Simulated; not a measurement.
# MnBr2: one candidate structure

Aim: relax MnBr2 from this start, structure reported for this formula (P-3m1, No. 164), and see where it ends.

The COD entry's cell or inner coordinates are ideal or old and differ from later refinements, so a difference from it is no clean test against experiment.

Program: an electronic-structure code. Level of theory: DFT PBE, scalar-relativistic, plane waves, PAW. These are calculated values, not measurements.

1 further run of the same task is left out (it didn't finish).

## Step 1: The starting structure

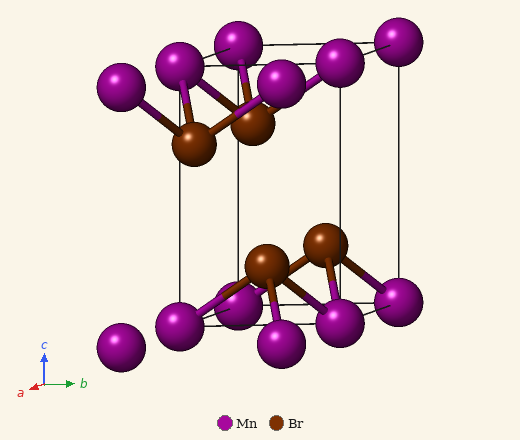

Start, viewed slightly off an axis; manganese purple, bromine brown. 2×1×1 cells are drawn. Atoms on the faces are drawn again on the opposite ones.

As a file:

```cif
data_structure
_symmetry_space_group_name_H-M 'P-3m1'
_symmetry_Int_Tables_number 164
_cell_length_a 3.8200
_cell_length_b 3.8200
_cell_length_c 6.1900
_cell_angle_alpha 90.000
_cell_angle_beta 90.000
_cell_angle_gamma 120.000
_cell_volume 78.23
loop_
_atom_site_label
_atom_site_type_symbol
_atom_site_symmetry_multiplicity
_atom_site_Wyckoff_symbol
_atom_site_fract_x
_atom_site_fract_y
_atom_site_fract_z
_atom_site_occupancy
Mn1 Mn 1 a 0.00000 0.00000 0.00000 1
Br1 Br 2 d 0.33333 0.66667 0.25000 1
```

## Step 2: Probe: one point at the start

Input file input.yaml:

```yaml
crystal:
  lattice:
    - [3.8200012807, 0.0, 0.0]
    - [-1.9100006403, 3.3082181515, 0.0]
    - [0.0, 0.0, 6.19]
  atoms:
    - { symbol: Mn, position: [0.0, 0.0, 0.0], spin: 4.0 }
    - { symbol: Br, position: [0.3333333333, 0.6666666667, 0.25] }
    - { symbol: Br, position: [0.6666666667, 0.3333333333, 0.75] }
basis:
  ecutwfc: 420
kpoints:
  mp_grid: { grid: [6, 6, 4] }
hamiltonian:
  xc: pbe
scf:
  occupations: { method: gaussian, width: 0.1 }
  lower_state_search: "off"
output:
  forces: true
  stress: true
  eigenvalues: true
  populations: true
magnetization:
  spin_polarized: true
```

Started as:

```console
$ dft run input.yaml --threads 1 --pin off --max-ram 2560MiB --backend cpu --events-out ev --progress --plain --runs-dir out
```

Standard output, cut to the lines that bear on the results:

```text
Warning: RAYON_NUM_THREADS=1 ignored (pool sized by the plan → 1); use --threads N
[...]
Pseudopotentials: kind: paw
Pseudopotential: Mn, paw, valence charge 15, recommended cutoff 420 eV (normal), Mn.paw
Pseudopotential: Br, paw, valence charge 7, recommended cutoff 420 eV (normal), Br.paw
Functional definition: PBE
[...]
Crystal: 3 atoms, lattice volume = 78.225 Å³
Basis set: ecut = 420 eV, 1521 PW (Γ), exchange–correlation on 54×54×90 points (8 copies of the dense FFT grid, shifted against one another)
Bands: 21, of which v1, the nominal top of the filled ones, is band 15 counted from 1 (14 counted from 0)
Symmetry: 12 space group operations
Space group: P-3m1 (ITA 164), of the structure as read, at distance tolerance 4.3e-5 Å
Magnetic group: BNS 164.85 (UNI 1315), of the structure as read, at distance tolerance 4.3e-5 Å
k-points: 24 of 144
[...]
Starting moments: Σ|m| = 4 μB on 1 of 3 sites
[...]
SCF iter   1: F=—  HF=-9482.672476 eV  |F-HF|=—  |Δ(HF+E_count)|=         —  Δρ=3.57e-1 (↑1.02e-1 ↓3.57e-1)  dr2=2.26e2  dr2_m=1.32e1  M=0.158 μB ∫|m|=0.705 μB  β_m=0.30  ethr=3.10e-3  ⟨swp⟩=5.9  Hψ=4738  notcnv=0
[...]
spin=Collinear: Kerker preconditioning applied to the charge; magnetization (m = ρ↑ − ρ↓) channel mixes plain (no charge-response kernel on spin).
[...]
spin=Collinear: Resta preconditioning applied to the charge; magnetization (m = ρ↑ − ρ↓) channel mixes plain (no charge-response kernel on spin).
[...]
SCF converged after 13 iterations
an eigenvalue changed by more than its tolerance at an iteration that met the thresholds in force, so the SCF went on 2 times, its first undamped step at iteration 12: the last check found none over its tolerance
Magnetization: 5.0000 μB (17.0000 up, 12.0000 down)
Absolute magnetization: 5.0001 μB (∫|ρ↑−ρ↓|, with the PAW one-centre terms)
Spin contamination: 0.0077 ħ² per cell (⟨S²⟩ above its minimum at these occupations)
Per-site moments (μB) at R_I (Å): [(4.423715195627293, 1.1113712186360825), (0.11237029923188067, 1.1113712186360825), (0.11237029923188054, 1.1113712186360827)]
Free energy (F): -9467.511836 eV
[...]
E sigma→0 (E₀):  -9467.511836 eV
Fermi energy:    5.974101 eV
[...]
--- Forces (eV/Å), atoms counted from 1 ---
  atom   1  Mn     0.00000000     0.00000000     0.00000000
  atom   2  Br    -0.00000000     0.00000000    -0.22132308
  atom   3  Br     0.00000000     0.00000000     0.22132308
[...]
--- Stress (GPa, compression-positive) ---
        1.339564      -0.000000      -0.000000
       -0.000000       1.339564       0.000000
       -0.000000       0.000000       0.925496
  P = ⅓ Tr σ = 1.2015 GPa (12.015 kbar)
--- Band table (eV; the first three rows and the last of 48) ---
  k-point 0 ↑: bands = ["-75.8704", "-44.6258", "-44.6258", "-44.6238", "-9.9901", "-9.2970", "0.0831", "1.6588", "1.6588", "2.9570", "2.9570", "3.2211", "3.8093", "3.8093", "3.9399", "5.1329", "5.1329", "8.0746", "9.9216", "13.0828", "13.0828"]
[...]
--- Löwdin populations: 3 sites ---
  site symbol       q [e]    m [muB]
     0     Mn     13.9625     4.6343
     1     Br      7.4386     0.1684
     2     Br      7.4386     0.1684
  spilling = 0.005529 (of n_electrons = 29.000000)
```

Run time: 9.1 s. Hardware: 1 thread of Arm Neoverse V2, shared host; peak memory 0.36 GiB.

Per atom:

```
atom  moment in the atom's sphere (μB)  Löwdin electrons
 Mn1                              4.42             13.96
 Br2                              0.11              7.44
 Br3                              0.11              7.44
```

The Löwdin counts miss 0.16 of the 29 electrons, which the atomic orbitals do not span, so they are no charges.

The probe gives pressure 1.2 GPa, largest force 0.22 eV/Å, gap on this mesh 1.42 eV. The gap decides the next run's mesh: 12×12×6 points and a smearing of 0.02 eV.

## Step 3: Relaxing cell and atoms

Input file input.yaml:

```yaml
crystal:
  lattice:
    - [3.8200012807, 0.0, 0.0]
    - [-1.9100006403, 3.3082181515, 0.0]
    - [0.0, 0.0, 6.19]
  atoms:
    - { symbol: Mn, position: [0.0, 0.0, 0.0], spin: 4.87 }
    - { symbol: Br, position: [0.3333333333, 0.6666666667, 0.25], spin: 0.12 }
    - { symbol: Br, position: [0.6666666667, 0.3333333333, 0.75], spin: 0.12 }
basis:
  ecutwfc: 420
kpoints:
  mp_grid: { grid: [12, 12, 6] }
hamiltonian:
  xc: pbe
scf:
  occupations: { method: gaussian, width: 0.02 }
output:
  forces: true
  stress: true
  eigenvalues: true
  populations: true
magnetization:
  spin_polarized: true
relax:
  adjacent_minimum: "off"
  f_tol: 0.01
  max_steps: 80
  cell: { stress_tol: 0.05 }
```

Started as:

```console
$ dft run input.yaml --threads 1 --pin off --max-ram 2560MiB --backend cpu --events-out ev --progress --plain --runs-dir out
```

Standard output:

```text
Warning: RAYON_NUM_THREADS=1 ignored (pool sized by the plan → 1); use --threads N
Engine: dft, aarch64-unknown-linux-gnu
[... 4 set-up lines as earlier in the session ...]
  parameter kappa = 0.804
  parameter beta = 0.06672455060314922
  exchange = pbe_x(kappa = kappa, mu = beta*pi^2/3)
  correlation = pbe_c(beta = beta)
Crystal: 3 atoms, lattice volume = 78.225 Å³
Basis set: ecut = 420 eV, 1521 PW (Γ), exchange–correlation on 54×54×90 points (8 copies of the dense FFT grid, shifted against one another)
Bands: 22, of which v1, the nominal top of the filled ones, is band 15 counted from 1 (14 counted from 0)
[... 2 set-up lines as earlier in the session ...]
Magnetic group: BNS 164.85 (UNI 1315), of the structure as read, at distance tolerance 4.3e-5 Å
k-points: 100 of 864
Non-local potential: Mn, projectors of the file, l = 0: 3, l = 1: 2, l = 2: 3, l = 3: 1
Non-local potential: Br, projectors of the file, l = 0: 2, l = 1: 2, l = 2: 2
PAW form: soft (Blöchl's): semilocal exchange-correlation on the pseudo side does not see the compensation charge
PAW one-centre angular grid: Mn, 590 points (default); XC on 64 Gauss nodes
PAW one-centre angular grid: Br, 110 points (default); XC on 64 Gauss nodes
Initial density: superposition of atomic densities (chi_scale 0.1, normalization cell, long waves kept (reshape's long-wave potential 0.18 eV rms))
Starting moments: Σ|m| = 5.11 μB on 3 of 3 sites
Initial wavefunctions: pseudopotential atomic-orbital guess
Functional: x = pbe(κ = 0.804, μ = 0.2195149727645171), c = pbe(β = 0.06672455060314922)
SCF iter   1: F=—  HF=-9470.306103 eV  |F-HF|=—  |Δ(HF+E_count)|=         —  Δρ=7.11e-2 (↑6.43e-2 ↓7.11e-2)  dr2=2.02e1  dr2_m=7.44e-2  M=4.917 μB ∫|m|=4.919 μB  β_m=0.30  ethr=3.10e-3  ⟨swp⟩=6.6  Hψ=21657  notcnv=0
Mixer restart at iter 1: flushing history
preconditioner: auto → Kerker (q_TF=auto, 2.312 Å⁻¹)  [metal: Δε(μ)=0.002 eV  Ē_g=10.072 eV  σ=0.020 eV  W_gap=0.06  n_scr=22 (ndim 8)  ℏωp=19.2 eV  f_vac=0.023  D(μ)=2.85/eV (n_scr^D=22)]
spin=Collinear: Kerker preconditioning applied to the charge; magnetization (m = ρ↑ − ρ↓) channel mixes plain (no charge-response kernel on spin).
SCF iter   2: F=—  HF=-9468.547657 eV  |F-HF|=—  |Δ(HF+E_count)|=    1.76e0  Δρ=3.23e-2 (↑2.60e-2 ↓3.23e-2)  dr2=6.76e0  dr2_m=1.38e-2  M=5.000 μB ∫|m|=5.002 μB  β_m=0.41  ethr=3.10e-3  ⟨swp⟩=3.0  Hψ=10931  notcnv=0  defer=422
preconditioner: auto → Resta (q_TF=auto, 2.312 Å⁻¹)  ε∞=4.7  [insulator: Δε(μ)=0.358 eV  Ē_g=10.070 eV  σ=0.020 eV  W_gap=1.00  n_scr=22 (ndim 8)  ℏωp=19.2 eV  f_vac=0.016  D(μ)=0.00/eV (n_scr^D=0)  ε∞_Penn≈4.7]
spin=Collinear: Resta preconditioning applied to the charge; magnetization (m = ρ↑ − ρ↓) channel mixes plain (no charge-response kernel on spin).
SCF iter   3: F=—  HF=-9467.399766 eV  |F-HF|=—  |Δ(HF+E_count)|=    1.15e0  Δρ=9.42e-3 (↑9.42e-3 ↓8.44e-3)  dr2=7.62e-1  dr2_m=6.10e-3  M=5.000 μB ∫|m|=5.002 μB  β_m=0.59  ethr=3.10e-3  ⟨swp⟩=3.7  Hψ=9991  notcnv=0  defer=415
SCF iter   4: F=—  HF=-9467.394443 eV  |F-HF|=—  |Δ(HF+E_count)|=   5.32e-3  Δρ=7.57e-3 (↑3.67e-3 ↓7.57e-3)  dr2=8.50e-2  dr2_m=4.50e-3  M=5.000 μB ∫|m|=5.001 μB  β_m=0.76  ethr=2.63e-3  ⟨swp⟩=2.6  Hψ=7369  notcnv=0  defer=415
SCF iter   5: F=—  HF=-9467.503266 eV  |F-HF|=—  |Δ(HF+E_count)|=         —  Δρ=3.52e-3 (↑7.87e-4 ↓3.52e-3)  dr2=1.47e-2  dr2_m=2.25e-3  M=5.000 μB ∫|m|=5.001 μB  β_m=0.76  ethr=2.93e-4  ⟨swp⟩=2.8  Hψ=7607  notcnv=0  defer=415
Mixer restart at iter 5: flushing history
SCF iter   6: F=—  HF=-9467.512411 eV  |F-HF|=—  |Δ(HF+E_count)|=   9.14e-3  Δρ=1.92e-3 (↑1.92e-3 ↓9.94e-4)  dr2=1.91e-3  dr2_m=1.13e-3  M=5.000 μB ∫|m|=5.001 μB  β_m=0.88  ethr=5.07e-5  ⟨swp⟩=3.3  Hψ=8710  notcnv=0  defer=415
SCF iter   7: F=—  HF=-9467.512646 eV  |F-HF|=—  |Δ(HF+E_count)|=   2.36e-4  Δρ=8.44e-4 (↑8.44e-4 ↓6.34e-4)  dr2=1.39e-3  dr2_m=2.62e-5  M=5.000 μB ∫|m|=5.001 μB  β_m=0.81  ethr=6.57e-6  ⟨swp⟩=2.0  Hψ=8464  notcnv=0  defer=415
SCF iter   8: F=—  HF=-9467.512406 eV  |F-HF|=—  |Δ(HF+E_count)|=   2.40e-4  Δρ=1.83e-4 (↑1.29e-4 ↓1.83e-4)  dr2=8.84e-5  dr2_m=1.48e-6  M=5.000 μB ∫|m|=5.001 μB  β_m=0.90  ethr=4.78e-6  ⟨swp⟩=2.0  Hψ=8188  notcnv=0  defer=415
SCF iter   9: F=—  HF=-9467.512502 eV  |F-HF|=—  |Δ(HF+E_count)|=   9.58e-5  Δρ=4.60e-5 (↑3.64e-5 ↓4.60e-5)  dr2=8.44e-6  dr2_m=8.21e-8  M=5.000 μB ∫|m|=5.001 μB  β_m=0.95  ethr=3.05e-7  ⟨swp⟩=2.0  Hψ=6765  notcnv=0  defer=415
SCF iter  10: F=—  HF=-9467.512518 eV  |F-HF|=—  |Δ(HF+E_count)|=   1.62e-5  Δρ=1.49e-5 (↑1.49e-5 ↓1.29e-5)  dr2=7.10e-7  dr2_m=3.33e-9  M=5.000 μB ∫|m|=5.001 μB  β_m=0.98  ethr=2.91e-8  ⟨swp⟩=2.0  Hψ=6322  notcnv=0  defer=415
SCF iter  11: F=-9467.512519 eV  HF=-9467.512519 eV  |F-HF|=3.98e-8  |Δ(HF+E_count)|=   1.37e-6  Δρ=2.54e-6 (↑2.54e-6 ↓2.44e-6)  dr2=3.25e-8  dr2_m=2.08e-10  M=5.000 μB ∫|m|=5.001 μB  ethr=3.45e-10  ⟨swp⟩=10.4  Hψ=26354  notcnv=0
SCF 1 converged in 11 iterations: F = -9467.512519 eV  dr2 = 3.25e-8
relax step   1: F+E_penalty+E_count = -9467.51251942 eV  Δ(F+E_penalty+E_count) = +0.000e0 eV  max|allowed force component| = 2.214e-1 eV/Å  Δτ_max = 0.0000 Å  P = +1.194 GPa  Ω = 78.225 Å³  (11 SCF iters, dr2 threshold 1.00e-7 eV, accepted)
[... from here on, the SCF cycles and remarks between the steps are left out ...]
relax step   2: F+E_penalty+E_count = -9467.53403216 eV  Δ(F+E_penalty+E_count) = -2.151e-2 eV  max|allowed force component| = 4.032e-1 eV/Å  Δτ_max = 0.1946 Å  P = +1.251 GPa  Ω = 86.813 Å³  energy of the carried Pulay correction = -1.323e-3 eV  (10 SCF iters, dr2 threshold 3.00e-7 eV, accepted)
relax step   3: F+E_penalty+E_count = -9467.56720075 eV  Δ(F+E_penalty+E_count) = -3.317e-2 eV  max|allowed force component| = 5.865e-2 eV/Å  Δτ_max = 0.0572 Å  P = +0.350 GPa  Ω = 86.016 Å³  energy of the carried Pulay correction = -1.206e-3 eV  (8 SCF iters, dr2 threshold 3.00e-7 eV, accepted)
relax step   4: F+E_penalty+E_count = -9467.57426178 eV  Δ(F+E_penalty+E_count) = -7.061e-3 eV  max|allowed force component| = 1.528e-2 eV/Å  Δτ_max = 0.0320 Å  P = +0.035 GPa  Ω = 88.633 Å³  energy of the carried Pulay correction = -1.586e-3 eV  (9 SCF iters, dr2 threshold 3.00e-7 eV, accepted)
relax step   5: F+E_penalty+E_count = -9467.57617573 eV  Δ(F+E_penalty+E_count) = -1.914e-3 eV  max|allowed force component| = 2.384e-2 eV/Å  Δτ_max = 0.0276 Å  P = +0.092 GPa  Ω = 90.193 Å³  energy of the carried Pulay correction = -1.807e-3 eV  (7 SCF iters, dr2 threshold 2.61e-7 eV, accepted)
relax step   6: F+E_penalty+E_count = -9467.57627349 eV  Δ(F+E_penalty+E_count) = -9.776e-5 eV  max|allowed force component| = 1.750e-3 eV/Å  Δτ_max = 0.0004 Å  P = -0.009 GPa  Ω = 90.430 Å³  energy of the carried Pulay correction = -1.840e-3 eV  (6 SCF iters, dr2 threshold 5.96e-8 eV, accepted)
relax step   7: F+E_penalty+E_count = -9467.57962252 eV  Δ(F+E_penalty+E_count) = -3.349e-3 eV  max|allowed force component| = 1.925e-3 eV/Å  Δτ_max = 0.0000 Å  P = +0.045 GPa  Ω = 90.430 Å³  stress off target by 1.36e-1 GPa  SCF on the basis re-selected at this cell (its energy is not comparable with the rows above)  (8 SCF iters)
relax step   8: F+E_penalty+E_count = -9467.58038858 eV  Δ(F+E_penalty+E_count) = -7.661e-4 eV  max|allowed force component| = 1.162e-3 eV/Å  Δτ_max = 0.0184 Å  P = +0.025 GPa  Ω = 91.702 Å³  energy of the carried Pulay correction = -1.860e-4 eV  (8 SCF iters, dr2 threshold 4.61e-8 eV, accepted)
relax step   9: F+E_penalty+E_count = -9467.58081402 eV  Δ(F+E_penalty+E_count) = -4.254e-4 eV  max|allowed force component| = 4.958e-3 eV/Å  Δτ_max = 0.0298 Å  P = +0.032 GPa  Ω = 93.749 Å³  energy of the carried Pulay correction = -5.102e-4 eV  (8 SCF iters, dr2 threshold 1.77e-8 eV, accepted)
relax step  10: F+E_penalty+E_count = -9467.58080487 eV  Δ(F+E_penalty+E_count) = +9.147e-6 eV  max|allowed force component| = 8.316e-4 eV/Å  Δτ_max = 0.0039 Å  P = -0.001 GPa  Ω = 94.123 Å³  energy of the carried Pulay correction = -5.728e-4 eV  (7 SCF iters, dr2 threshold 6.97e-9 eV, accepted)
relax step  11: F+E_penalty+E_count = -9467.58072198 eV  Δ(F+E_penalty+E_count) = +8.289e-5 eV  max|allowed force component| = 9.050e-4 eV/Å  Δτ_max = 0.0113 Å  P = +0.001 GPa  Ω = 94.936 Å³  energy of the carried Pulay correction = -7.127e-4 eV  (9 SCF iters, accepted)
relax step  12: F+E_penalty+E_count = -9467.58128916 eV  Δ(F+E_penalty+E_count) = -5.672e-4 eV  max|allowed force component| = 8.253e-4 eV/Å  Δτ_max = 0.0000 Å  P = -0.007 GPa  Ω = 94.936 Å³  stress off target by 1.06e-2 GPa  SCF on the basis re-selected at this cell (its energy is not comparable with the rows above)  (8 SCF iters)
basis re-selected at this cell: Δ(F+E_penalty+E_count) = -5.672e-4 eV, ΔP = -0.008 GPa vs the last step (what re-selecting the basis moved, of the pressure what is left beyond the Pulay correction that the steps carried, after the strain that the cell walked since its last selection, with what the two solves' SCF thresholds leave and, on support functions, any second-order correction that the steps lacked; it is no measure of the basis error at this ecutwfc). The dense FFT grid was sized anew with the basis: this SCF ran on 27×27×50 points, the steps before it on 27×27×48, so part of this shift can come from that change (see relax.cell in the input reference). This SCF's stress stands 1.06e-2 GPa from its target on what of the cell is left free (relax.cell.stress_tol is 5.00e-2 GPa) and its largest allowed force component is 8.25e-4 eV/Å (relax.f_tol is 1.00e-2 eV/Å): within both
SCF converged after 8 iterations
Magnetization: 5.0000 μB (17.0000 up, 12.0000 down)
Absolute magnetization: 5.0002 μB (∫|ρ↑−ρ↓|, with the PAW one-centre terms)
Spin contamination: 0.0079 ħ² per cell (⟨S²⟩ above its minimum at these occupations)
Per-site moments (μB) at R_I (Å): [(4.4374785866908, 1.1155665535441859), (0.10637776825306676, 1.1155665535441859), (0.10637776825306666, 1.1155665535441859)]
Free energy (F): -9467.581289 eV
Harris-Foulkes:  -9467.581289 eV  (|F-HF|=0.00e0)
Internal energy: -9467.581289 eV  (E = F + TS)
E sigma→0 (E₀):  -9467.581289 eV
Fermi energy:    3.981501 eV
--- Per-component energies (eV) ---
  E_band       = -450.406851
  E_kinetic    = 563.974879
  E_local      = -4315.831104  (includes V_loc(G=0)·N_el)
  E_nonlocal   = 394.899409
  E_hartree    = 1794.031711
  E_xc         = -638.358569
  E_vxc        = -346.837529  (∫ρ·V_xc dr)
  E_paw        = -5801.795951  (= ΣΔE_a)
  E_vpaw       = -334.675973  (= ΣTr[D̂ρ^β])
  E_aug_tail   = -0.000010  (compensation charges beyond the density's cutoff)
  E_ewald      = -1464.501653
  E_smearing   = -0.000000  (= −TS)
  E_closure    = -0.000000  (closes the sum)
  Σ components = -9467.581289   (vs F -9467.581289, Δ=0.00e0)
--- Forces (eV/Å), atoms counted from 1 ---
  atom   1  Mn    -0.00000000     0.00000000     0.00000000
  atom   2  Br     0.00000000     0.00000000     0.00082530
  atom   3  Br    -0.00000000    -0.00000000    -0.00082530
  max |Σ_I F_I| component: 1.85e-17 eV/Å
--- Stress (GPa, compression-positive) ---
       -0.010571      -0.000000      -0.000000
       -0.000000      -0.010571      -0.000000
       -0.000000      -0.000000      -0.000147
  P = ⅓ Tr σ = -0.0071 GPa (-0.071 kbar)
--- Band table (eV; the first three rows and the last of 200) ---
  k-point 0 ↑: bands = ["-77.8926", "-46.6524", "-46.6428", "-46.6428", "-11.7986", "-11.2703", "-1.4459", "-0.3637", "-0.3637", "0.9475", "0.9475", "1.2884", "1.5241", "1.7108", "1.7108", "3.1757", "3.1757", "6.0974", "7.8454", "10.8034", "10.8034", "10.8298"]
  k-point 1 ↑: bands = ["-77.8926", "-46.6524", "-46.6428", "-46.6428", "-11.7943", "-11.2757", "-1.4064", "-0.3631", "-0.3631", "0.9475", "0.9475", "1.2728", "1.4369", "1.7078", "1.7078", "3.1790", "3.1790", "6.2733", "7.8360", "10.6205", "10.7931", "10.7931"]
  k-point 2 ↑: bands = ["-77.8926", "-46.6524", "-46.6428", "-46.6428", "-11.7856", "-11.2868", "-1.3209", "-0.3620", "-0.3620", "0.9474", "0.9474", "1.1636", "1.3438", "1.7020", "1.7020", "3.1856", "3.1856", "6.6637", "7.7933", "10.2081", "10.7730", "10.7730"]
  k-point 99 ↓: bands = ["-73.0373", "-41.8835", "-41.8835", "-41.8828", "-11.0250", "-11.0250", "-0.7217", "-0.4225", "-0.4225", "0.3078", "0.9842", "0.9842", "5.2880", "5.4512", "5.4512", "6.0440", "6.0440", "9.3833", "10.1889", "10.1889", "11.3605", "12.7031"]
--- Relaxed structure (10 steps of the walk, 10 accepted, 2 SCFs on fresh bases) ---
  F+E_penalty+E_count = -9467.58128916 eV   max|allowed force component| = 8.253e-4 eV/Å   (the final SCF, on the basis selected at the relaxed cell)
  cell:  # Å, volume = 94.9356 Å³
    - [3.8881432779830107, -2.938246835203134e-11, 1.80624722952043e-32]
    - [-1.9440716389660595, 3.367230852301679, 5.032765308377922e-34]
    - [2.9268760739424087e-32, 1.7840006545934682e-32, 7.251264237278102]
  atoms:
    - { symbol: Mn, position: [3.108428760147561e-34, -2.1831200240426758e-35, -1.8683074593180473e-19] }
    - { symbol: Br, position: [0.33333333333333326, 0.6666666666666665, 0.20798734448878817] }
    - { symbol: Br, position: [0.6666666666666666, 0.3333333333333333, 0.7920126555112119] }
--- Löwdin populations: 3 sites ---
  site symbol       q [e]    m [muB]
     0     Mn     13.9484     4.6462
     1     Br      7.4477     0.1625
     2     Br      7.4477     0.1625
  spilling = 0.005389 (of n_electrons = 29.000000)
```

It took 4.6 min on 1 thread of Arm Neoverse V2, shared host; peak memory 0.58 GiB.

Relaxation path:

| step | E - E(step 1) (eV/cell) | largest force component (eV/Å) | pressure (GPa) | volume (Å³) |
| --- | --- | --- | --- | --- |
| 1 | 0.0000 | 0.2214 | 1.19 | 78.23 |
| 2 | -0.0215 | 0.4032 | 1.25 | 86.81 |
| 3 | -0.0547 | 0.0587 | 0.35 | 86.02 |
| 4 | -0.0617 | 0.0153 | 0.03 | 88.63 |
| 5 | -0.0637 | 0.0238 | 0.09 | 90.19 |
| 6 | -0.0638 | 0.0018 | -0.01 | 90.43 |
| 7 | -0.0671 | 0.0019 | 0.04 | 90.43 |
| 8 | -0.0679 | 0.0012 | 0.03 | 91.70 |
| 9 | -0.0683 | 0.0050 | 0.03 | 93.75 |
| 10 | -0.0683 | 0.0008 | 0.00 | 94.12 |
| 11 | -0.0682 | 0.0009 | 0.00 | 94.94 |
| 12 | -0.0688 | 0.0008 | -0.01 | 94.94 |

Step 1 is the start. Steps 7, 12 each repeat the geometry before them on a plane-wave basis chosen anew, so the energy can jump there without any move.

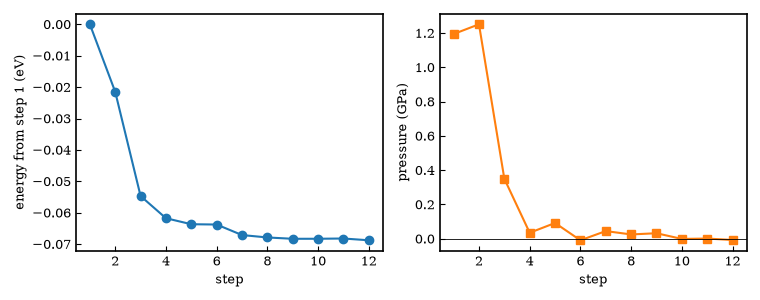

Energy and pressure along the relaxation.

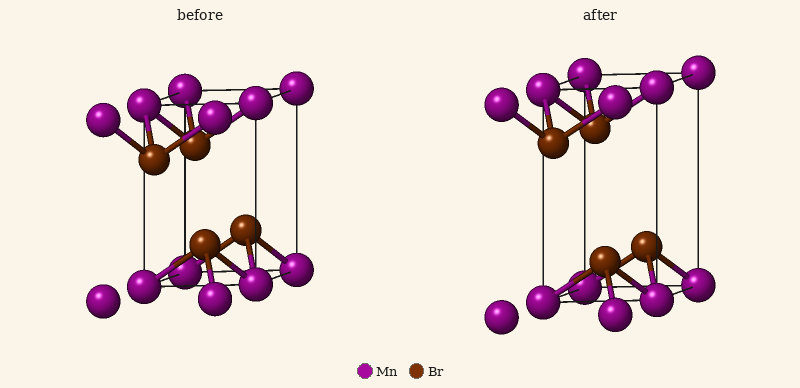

The structure before (left) and after (right) the relaxation, drawn at the same scale.

|  | before | after | change |
| --- | --- | --- | --- |
| a (Å) | 3.820 | 3.888 | +1.8 % |
| b (Å) | 3.820 | 3.888 | +1.8 % |
| c (Å) | 6.190 | 7.251 | +17.1 % |
| volume (Å³/atom) | 26.08 | 31.65 | +21.4 % |
| shortest distance (Å) | 2.694 | 2.704 | +0.4 % |
| space group (0.01 Å) | P-3m1 | P-3m1 | same |

The end holds layers, chains or molecules that no bond joins, and this functional has no dispersion term, so the space between them comes out too large.

Forces and stress were held to the start's 12 operations: a distortion of lower symmetry was not tested.

Site by site:

```
atom  moment in the atom's sphere (μB)  Löwdin electrons
 Mn1                              4.44             13.95
 Br2                              0.11              7.45
 Br3                              0.11              7.45
```

The Löwdin counts miss 0.16 of the 29 electrons, which the atomic orbitals do not span, so they are no charges.

[end of part 1 of 2]
